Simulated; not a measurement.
# Which axis? Three views of BaRh₂As₂

BaRh₂As₂ (space group I4/mmm, No. 139); a = 3.981 Å and c = 12.705 Å. The picture shows the structure after relaxing cell and atoms with LDA.

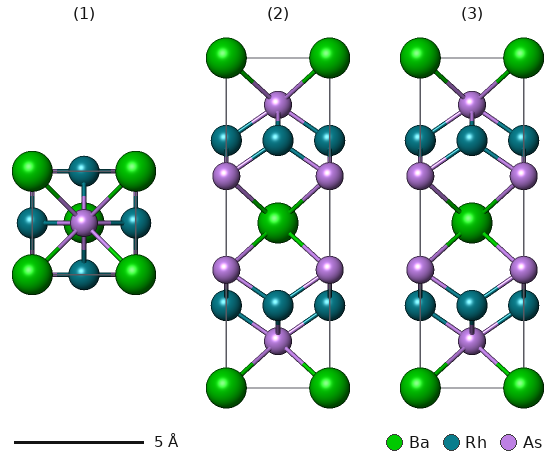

**Which panel looks down c?** Panel (1). Down c the outline of a tetragonal cell is a square, 3.98 Å on a side. The other two show rectangles of 3.98 by 12.71 Å.

Atoms that lie behind one another merge in such a view: the 27 balls drawn show at 17 places down a, 17 places down b and 9 places down c.

Measured cost: 49 s on 8 threads of Arm Neoverse V1, shared host (cell relaxation, LDA, BaAs2Rh2, 5 atoms, k-mesh 10×10×10, cutoff 420 eV).
